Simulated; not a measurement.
# An interface of Pd on WS2, part 3 of 3

This session takes WS2 and sets out to relax bulk Pd, strain Pd to the base's plane, then build the interface, and read its line-up and energy.

DFT PBE+D3(BJ), scalar-relativistic, plane waves, PAW. Earlier steps stand in the parts before.

**9. Relaxing the stack**

File input.yaml:

```yaml
crystal:
  lattice:
    - [5.468436245, 0.0, 0.0]
    - [-2.7342181225, 7.8930078453, 0.0]
    - [0.0, 0.0, 20.1852822272]
  atoms:
    - { symbol: S, position: [0.7333333333, 0.8, 0.0247705231] }
    - { symbol: S, position: [0.5333333333, 0.4, 0.0247705231] }
    - { symbol: S, position: [0.1333333333, 0.6, 0.0247705231] }
    - { symbol: S, position: [0.3333333333, 0.0, 0.0247705231] }
    - { symbol: S, position: [-0.0666666667, 0.2, 0.0247705231] }
    - { symbol: W, position: [0.0666666667, 0.8, 0.1027104664] }
    - { symbol: W, position: [-0.1333333333, 0.4, 0.1027104664] }
    - { symbol: W, position: [0.4666666667, 0.6, 0.1027104664] }
    - { symbol: W, position: [-0.3333333333, 0.0, 0.1027104664] }
    - { symbol: W, position: [0.2666666667, 0.2, 0.1027104664] }
    - { symbol: S, position: [-0.2666666667, 0.8, 0.1805903224] }
    - { symbol: S, position: [0.5333333333, 0.4, 0.1805903224] }
    - { symbol: S, position: [0.1333333333, 0.6, 0.1805903224] }
    - { symbol: S, position: [0.3333333333, 0.0, 0.1805903224] }
    - { symbol: S, position: [-0.0666666667, 0.2, 0.1805903224] }
    - { symbol: S, position: [0.4, 0.8, 0.3239640625] }
    - { symbol: S, position: [0.2, 0.4, 0.3239640625] }
    - { symbol: S, position: [-0.2, 0.6, 0.3239640625] }
    - { symbol: S, position: [0.0, 0.0, 0.3239640625] }
    - { symbol: S, position: [-0.4, 0.2, 0.3239640625] }
    - { symbol: W, position: [-0.2666666667, 0.8, 0.4019040058] }
    - { symbol: W, position: [-0.4666666667, 0.4, 0.4019040058] }
    - { symbol: W, position: [0.1333333333, 0.6, 0.4019040058] }
    - { symbol: W, position: [-0.6666666667, 0.0, 0.4019040058] }
    - { symbol: W, position: [-0.0666666667, 0.2, 0.4019040058] }
    - { symbol: S, position: [-0.6, 0.8, 0.4797838617] }
    - { symbol: S, position: [0.2, 0.4, 0.4797838617] }
    - { symbol: S, position: [-0.2, 0.6, 0.4797838617] }
    - { symbol: S, position: [0.0, 0.0, 0.4797838617] }
    - { symbol: S, position: [-0.4, 0.2, 0.4797838617] }
    - { symbol: Pd, position: [-0.4, 0.2, 0.6031410669] }
    - { symbol: Pd, position: [-0.2333333333, 0.5333333333, 0.6031410669] }
    - { symbol: Pd, position: [-0.0666666667, 0.8666666667, 0.6031410669] }
    - { symbol: Pd, position: [0.1, 0.2, 0.6031410669] }
    - { symbol: Pd, position: [0.2666666667, 0.5333333333, 0.6031410669] }
    - { symbol: Pd, position: [0.4333333333, 0.8666666667, 0.6031410669] }
    - { symbol: Pd, position: [-0.7338543262, 0.0331080071, 0.703060561] }
    - { symbol: Pd, position: [-0.5671876596, 0.3664413404, 0.703060561] }
    - { symbol: Pd, position: [-0.4005209929, 0.6997746738, 0.703060561] }
    - { symbol: Pd, position: [-0.2338543262, 0.0331080071, 0.703060561] }
    - { symbol: Pd, position: [-0.0671876596, 0.3664413404, 0.703060561] }
    - { symbol: Pd, position: [0.0994790071, 0.6997746738, 0.703060561] }
    - { symbol: Pd, position: [-1.0677086525, -0.1337839858, 0.8029800552] }
    - { symbol: Pd, position: [-0.9010419858, 0.1995493475, 0.8029800552] }
    - { symbol: Pd, position: [-0.7343753191, 0.5328826809, 0.8029800552] }
    - { symbol: Pd, position: [-0.5677086525, -0.1337839858, 0.8029800552] }
    - { symbol: Pd, position: [-0.4010419858, 0.1995493475, 0.8029800552] }
    - { symbol: Pd, position: [-0.2343753191, 0.5328826809, 0.8029800552] }
    - { symbol: Pd, position: [-1.4015629787, -0.3006759787, 0.9028995494] }
    - { symbol: Pd, position: [-1.234896312, 0.0326573546, 0.9028995494] }
    - { symbol: Pd, position: [-1.0682296454, 0.365990688, 0.9028995494] }
    - { symbol: Pd, position: [-0.9015629787, -0.3006759787, 0.9028995494] }
    - { symbol: Pd, position: [-0.734896312, 0.0326573546, 0.9028995494] }
    - { symbol: Pd, position: [-0.5682296454, 0.365990688, 0.9028995494] }
basis:
  ecutwfc: 420
kpoints:
  mp_grid: { grid: [7, 5, 2] }
hamiltonian:
  xc: pbe
  dispersion: d3bj
scf:
  occupations: { method: gaussian, width: 0.1 }
output:
  forces: true
  stress: true
  eigenvalues: true
  populations: true
  write_density: true
  write_potential: true
  elf: true
  volumetric_format: npy
relax:
  adjacent_minimum: "off"
  f_tol: 0.02
  max_steps: 70
  cell: { fix: [a, b, gamma, alpha, beta], stress_tol: 0.15 }
```

Run with:

```
> dft run input.yaml --threads 8 --pin off --max-ram 20480MiB --backend cpu --events-out ev --progress --plain --runs-dir out
```

The log of the run:

```text
Warning: RAYON_NUM_THREADS=8 ignored (pool sized by the plan → 8); use --threads N
Engine: dft, x86_64-unknown-linux-gnu
Pseudopotentials: kind: paw
Pseudopotential: S, paw, valence charge 6, recommended cutoff 420 eV (normal), S.paw
Pseudopotential: W, paw, valence charge 14, recommended cutoff 420 eV (normal), W.paw
Pseudopotential: Pd, paw, valence charge 18, recommended cutoff 420 eV (normal), Pd.paw
Functional definition: PBE
  parameter kappa = 0.804
  parameter beta = 0.06672455060314922
  exchange = pbe_x(kappa = kappa, mu = beta*pi^2/3)
  correlation = pbe_c(beta = beta)
Crystal: 54 atoms, lattice volume = 871.245 Å³
Basis set: ecut = 420 eV, 16977 PW (Γ), exchange–correlation on 80×120×270 points (8 copies of the dense FFT grid, shifted against one another)
Bands: 416, of which v1, the nominal top of the filled ones, is band 346 counted from 1 (345 counted from 0)
Symmetry: 1 space group operations
Space group: P1 (ITA 1), of the structure as read, at distance tolerance 9.6e-5 Å
k-points: 36 of 70 (time reversal used)
Non-local potential: S, projectors of the file, l = 0: 2, l = 1: 2, l = 2: 2
Non-local potential: W, projectors of the file, l = 0: 3, l = 1: 2, l = 2: 2, l = 3: 1
Non-local potential: Pd, projectors of the file, l = 0: 2, l = 1: 2, l = 2: 2, l = 3: 1
PAW form: soft (Blöchl's): semilocal exchange-correlation on the pseudo side does not see the compensation charge
PAW one-centre angular grid: S, 110 points (default); XC on 64 Gauss nodes
PAW one-centre angular grid: W, 590 points (default); XC on 64 Gauss nodes
PAW one-centre angular grid: Pd, 590 points (default); XC on 64 Gauss nodes
Initial density: superposition of atomic densities (neutral atoms: chi_scale 0, normalization atom), corrected by the library's trained network
Initial wavefunctions: pseudopotential atomic-orbital guess
Functional: x = pbe(κ = 0.804, μ = 0.2195149727645171), c = pbe(β = 0.06672455060314922)
SCF iter   1: F=—  HF=-289285.354247 eV  |F-HF|=—  |Δ(HF+E_count)|=         —  Δρ=9.51e-3  dr2=3.74e0  ethr=1.77e-3  ⟨swp⟩=5.3  Hψ=54594  notcnv=0  defer=177
preconditioner: auto → LDOS  [metal: Δε(μ)=0.005 eV  Ē_g=6.946 eV  σ=0.100 eV  W_gap=0.03  n_scr=284 (ndim 8)  ℏωp=25.8 eV  f_vac=0.012  D(μ)=59.12/eV (n_scr^D=624)  β→1.0]
SCF iter   2: F=—  HF=-289285.338570 eV  |F-HF|=—  |Δ(HF+E_count)|=   1.57e-2  Δρ=6.40e-3  dr2=7.68e-1  ethr=5.41e-4  ⟨swp⟩=2.0  Hψ=17456  notcnv=0  defer=1284
SCF iter   3: F=—  HF=-289285.341391 eV  |F-HF|=—  |Δ(HF+E_count)|=   2.82e-3  Δρ=3.91e-3  dr2=9.15e-1  ethr=1.11e-4  ⟨swp⟩=2.0  Hψ=20216  notcnv=0  defer=1284
SCF iter   4: F=—  HF=-289285.271491 eV  |F-HF|=—  |Δ(HF+E_count)|=   6.99e-2  Δρ=2.16e-3  dr2=1.99e-1  ethr=1.11e-4  ⟨swp⟩=2.0  Hψ=19772  notcnv=0  defer=1284
SCF iter   5: F=—  HF=-289285.255002 eV  |F-HF|=—  |Δ(HF+E_count)|=   1.65e-2  Δρ=1.14e-3  dr2=2.58e-2  ethr=2.87e-5  ⟨swp⟩=1.2  Hψ=17251  notcnv=0  defer=474
SCF iter   6: F=—  HF=-289285.254379 eV  |F-HF|=—  |Δ(HF+E_count)|=   6.23e-4  Δρ=4.91e-4  dr2=5.78e-3  ethr=3.73e-6  ⟨swp⟩=1.2  Hψ=12868  notcnv=0  defer=474
SCF iter   7: F=—  HF=-289285.254236 eV  |F-HF|=—  |Δ(HF+E_count)|=   1.43e-4  Δρ=1.89e-4  dr2=9.31e-4  ethr=8.36e-7  ⟨swp⟩=1.6  Hψ=13195  notcnv=0  defer=474
SCF iter   8: F=—  HF=-289285.254180 eV  |F-HF|=—  |Δ(HF+E_count)|=   5.57e-5  Δρ=1.07e-4  dr2=2.70e-4  ethr=1.35e-7  ⟨swp⟩=2.0  Hψ=19639  notcnv=0  defer=474
SCF iter   9: F=—  HF=-289285.254161 eV  |F-HF|=—  |Δ(HF+E_count)|=   1.91e-5  Δρ=4.99e-5  dr2=4.85e-5  ethr=3.90e-8  ⟨swp⟩=2.0  Hψ=19716  notcnv=0  defer=474
SCF iter  10: F=—  HF=-289285.255258 eV  |F-HF|=—  |Δ(HF+E_count)|=   1.10e-3  Δρ=2.09e-5  dr2=8.58e-6  ethr=7.01e-9  ⟨swp⟩=2.0  Hψ=19339  notcnv=0  defer=474
SCF iter  11: F=—  HF=-289285.255257 eV  |F-HF|=—  |Δ(HF+E_count)|=   1.02e-7  Δρ=1.42e-5  dr2=4.07e-6  ethr=1.24e-9  ⟨swp⟩=2.0  Hψ=16655  notcnv=0  defer=474
SCF iter  12: F=—  HF=-289285.255257 eV  |F-HF|=—  |Δ(HF+E_count)|=   1.70e-7  Δρ=8.45e-6  dr2=1.51e-6  ethr=5.88e-10  ⟨swp⟩=2.0  Hψ=15484  notcnv=0  defer=474
[... 123 lines left out ...]
    - { symbol: S, position: [-0.006368639694752537, 9.213614960545124e-5, 0.32561858898057566] }
    - { symbol: S, position: [-0.40473516936566606, 0.2000105522163532, 0.325555127840262] }
    - { symbol: W, position: [-0.2708396022988197, 0.8000938969745203, 0.4051453949838597] }
    - { symbol: W, position: [-0.47227440165127443, 0.40003033723751497, 0.4048172489172928] }
    - { symbol: W, position: [0.1290785200462857, 0.5999164627194649, 0.4051433699413382] }
    - { symbol: W, position: [-0.6723027954292637, -7.981444739886715e-6, 0.4048176242282815] }
    - { symbol: W, position: [-0.07053923866641704, 0.20001253016358617, 0.4053031497710708] }
    - { symbol: S, position: [-0.601501330330791, 0.8018022461221511, 0.4846676831202433] }
    - { symbol: S, position: [0.20048220753392929, 0.40088044900542014, 0.48665296675374276] }
    - { symbol: S, position: [-0.20328419522100327, 0.5981914328324329, 0.48468578217970654] }
    - { symbol: S, position: [-0.0003613577987756189, -0.0008492578861379954, 0.48667843025623625] }
    - { symbol: S, position: [-0.40358017358024517, 0.1999923417587185, 0.48386181510106135] }
    - { symbol: Pd, position: [-0.376494266546056, 0.19957964474718315, 0.5978856043991284] }
    - { symbol: Pd, position: [-0.21223187189561438, 0.53436470169983, 0.5978967175840711] }
    - { symbol: Pd, position: [-0.04455479523150002, 0.8681716084188295, 0.5971954978820477] }
    - { symbol: Pd, position: [0.12444733755237586, 0.19958852050966536, 0.5960105715521575] }
    - { symbol: Pd, position: [0.2865206960828044, 0.5310324309862358, 0.5972083161564229] }
    - { symbol: Pd, position: [0.45318742179686455, 0.8648191924875417, 0.5978997006800244] }
    - { symbol: Pd, position: [-0.7061756686676256, 0.03314715403373857, 0.7013773597769843] }
    - { symbol: Pd, position: [-0.5398188212852911, 0.3661643282488116, 0.7013665899356304] }
    - { symbol: Pd, position: [-0.3752141294992926, 0.6997580585270792, 0.7012934547969197] }
    - { symbol: Pd, position: [-0.20746216867002196, 0.03321777563629171, 0.7010296274647065] }
    - { symbol: Pd, position: [-0.041169308685346545, 0.36604280544335294, 0.7010298391334407] }
    - { symbol: Pd, position: [0.1246781474841783, 0.6995517084624274, 0.7012962344271556] }
    - { symbol: Pd, position: [-1.0358548176216131, -0.1330843367426673, 0.8039214119798712] }
    - { symbol: Pd, position: [-0.8673490026904368, 0.19966969689532862, 0.8040054893954256] }
    - { symbol: Pd, position: [-0.7031483939906142, 0.5323899586697022, 0.803917924828724] }
    - { symbol: Pd, position: [-0.5368347147556825, -0.1338556294632427, 0.8039139537290765] }
    - { symbol: Pd, position: [-0.36865524253204757, 0.19964739238194998, 0.8041198333931101] }
    - { symbol: Pd, position: [-0.2033689128692211, 0.5331501044094649, 0.803920621076547] }
    - { symbol: Pd, position: [-1.3637474153437832, -0.29810973680474817, 0.9074709487143922] }
    - { symbol: Pd, position: [-1.1932693608658995, 0.0344066522569759, 0.9090460601039567] }
    - { symbol: Pd, position: [-1.0284737051201596, 0.36497589563097876, 0.909005467995196] }
    - { symbol: Pd, position: [-0.8659886282339253, -0.3025029609914981, 0.9074758498193934] }
    - { symbol: Pd, position: [-0.6938643007113376, 0.03211011088096588, 0.9072763934658951] }
    - { symbol: Pd, position: [-0.5267219594505129, 0.3672076750754714, 0.9072877310618064] }
--- Löwdin populations: 54 sites ---
  site symbol       q [e]
     0      S      6.2079
     1      S      6.1783
     2      S      6.2074
     3      S      6.1782
     4      S      6.2340
     5      W     13.5844
     6      W     13.5807
     7      W     13.5844
     8      W     13.5807
     9      W     13.5867
    10      S      6.1051
    11      S      6.1060
    12      S      6.1052
    13      S      6.1060
    14      S      6.1036
    15      S      6.1088
    16      S      6.1077
    17      S      6.1088
    18      S      6.1077
    19      S      6.1081
    20      W     13.5822
    21      W     13.5860
    22      W     13.5822
    23      W     13.5859
    24      W     13.5790
    25      S      6.1892
    26      S      6.2242
    27      S      6.1895
    28      S      6.2246
    29      S      6.1739
    30     Pd     17.3551
    31     Pd     17.3637
    32     Pd     17.3784
    33     Pd     17.3863
    34     Pd     17.3784
    35     Pd     17.3637
    36     Pd     17.3983
    37     Pd     17.3985
    38     Pd     17.4003
    39     Pd     17.3992
    40     Pd     17.3991
    41     Pd     17.4002
    42     Pd     17.4013
    43     Pd     17.4021
    44     Pd     17.4015
    45     Pd     17.3987
    46     Pd     17.3953
    47     Pd     17.3985
    48     Pd     17.3713
    49     Pd     17.3832
    50     Pd     17.3829
    51     Pd     17.3709
    52     Pd     17.3547
    53     Pd     17.3549
  spilling = 0.022915 (of n_electrons = 692.000000)
```

Run time: 27 min. Hardware: 8 threads of Intel Xeon 6975P-C (Granite Rapids), shared host; peak memory 17 GiB.

Step by step:

| step | energy from step 1 (eV/cell) | largest force component (eV/Å) | pressure (GPa) | volume (Å³) |
| --- | --- | --- | --- | --- |
| 1 | 0.0000 | 0.8514 | -0.03 | 871.25 |
| 2 | -0.7704 | 0.5246 | -0.22 | 861.47 |
| 3 | 0.1360 | 2.5999 | 4.39 | 836.54 |
| 4 | -1.1461 | 0.2315 | 0.52 | 855.07 |
| 5 | -1.1805 | 0.0822 | 0.58 | 854.60 |
| 6 | -1.1957 | 0.1056 | 0.85 | 852.55 |
| 7 | -1.2059 | 0.0187 | 0.71 | 853.38 |
| 8 | -1.2001 | 0.0187 | 0.72 | 853.38 |

Step 1 is the start. Step 8 repeats the geometry before it on a plane-wave basis chosen anew for that cell, so its energy need not be comparable with the rows above. Step 3 was tried and not accepted.

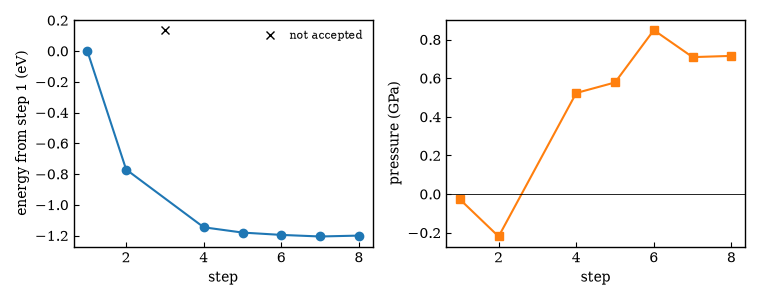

Energy and pressure along the relaxation.

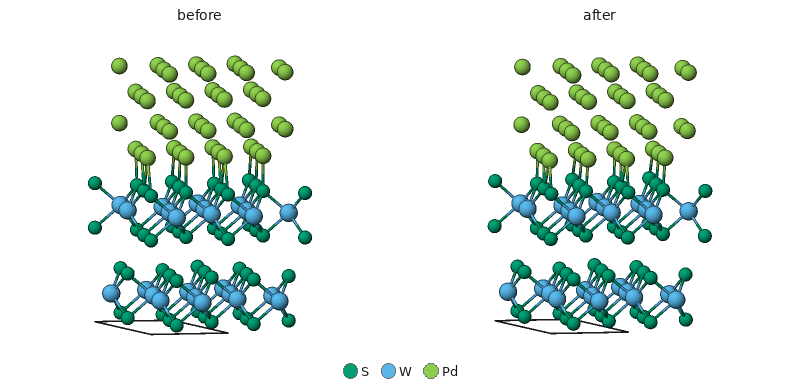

Before and after, at one scale.

|  | before | after | change |
| --- | --- | --- | --- |
| a (Å) | 5.468 | 5.468 | 0.0 % |
| b (Å) | 8.353 | 8.353 | 0.0 % |
| c (Å) | 20.185 | 19.771 | -2.1 % |
| volume (Å³/atom) | 16.13 | 15.80 | -2.1 % |
| shortest distance (Å) | 2.407 | 2.259 | -6.1 % |
| space group (0.01 Å) | P1 | Cm | changed |

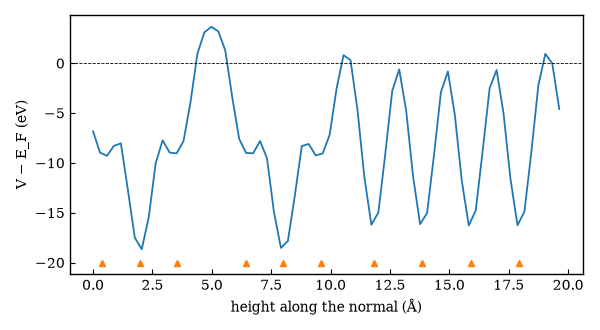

Plane-averaged electrostatic potential energy of an electron across the stack, counted from the Fermi level; triangles mark the atomic planes.

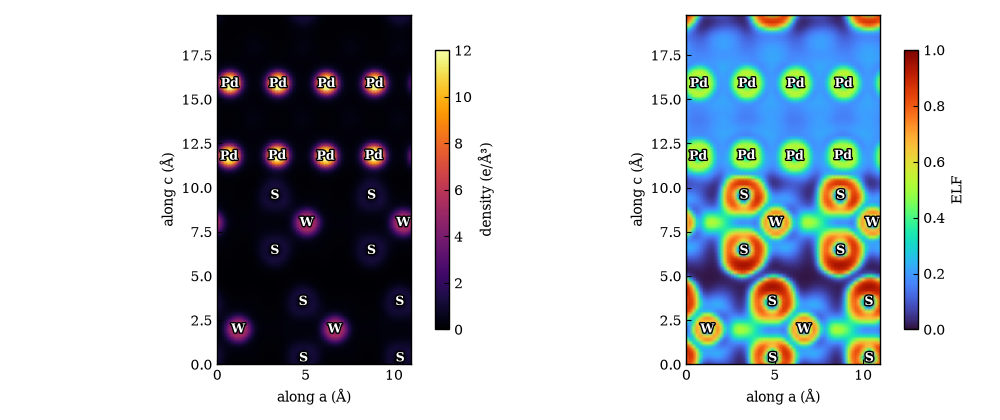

Density (left) and ELF (right) in a lattice plane of the grid's cell (edges 5.47 and 19.77 Å, at 0.200 of the third edge), which holds S and W and Pd. Only atoms in the plane are labelled; the density scale stops at 12.01 e/Å³. Both are smooth fields of the valence electrons: close to the nuclei they are not physical.

Maxima of ELF outside the ion cores: 0.95 beside S, off the lines to its neighbours, 0.8 Å from S; 0.89 on the S–W line, 0.8 Å from S; 0.88 in the shell around S, 0.8 Å from S.

The plane's vectors are held, so a pressure remains.

**10. What the interface gives**

Each bulk's band edges, known against its own mean potential, are placed by the mean potential in the middle of its layer.

```tsv
quantity	value
distance across the interface (one of the two)	2.16 Å
slope of the mean potential in base and film	+0.001, +0.001 eV/Å
barrier for holes, Fermi level over the valence top	0.25 eV
barrier for electrons, conduction bottom over the Fermi level	0.65 eV
excess energy, both interfaces	1.45 J/m²
```

**11. What came out**

What follows sums up all 3 parts.

```
                                                                    quantity           value
                                    strain of the film in the plane (xx, yy)  -0.6 %, -4.3 %
                                                   strain energy of the film     24 meV/atom
          barrier for holes, Fermi level over the valence top (shift (0, 0))         0.25 eV
barrier for electrons, conduction bottom over the Fermi level (shift (0, 0))         0.65 eV
                               excess energy, both interfaces (shift (0, 0))       1.45 J/m²
```

In words: The Fermi level sits 0.25 eV over the valence top and 0.65 eV under the conduction bottom, so the barrier is lower for holes; the small semilocal gap lowers their sum. Against the base's bulk and the strained film's bulk the cell costs 1.45 J/m² for its two interfaces. Spin-orbit coupling is left out, which matters for the bands of W. Measured lattice constant a of Pd: 3.8902 Å (293.15 K; quoted in “Dislocation healing during hydrogen absorption and desorption in palladium”, 2022, arxiv:2204.14071). This calculation gives 3.889 Å (0.0 %). That is the cell relaxed with PBE+D3(BJ). The calculation is for a static lattice.
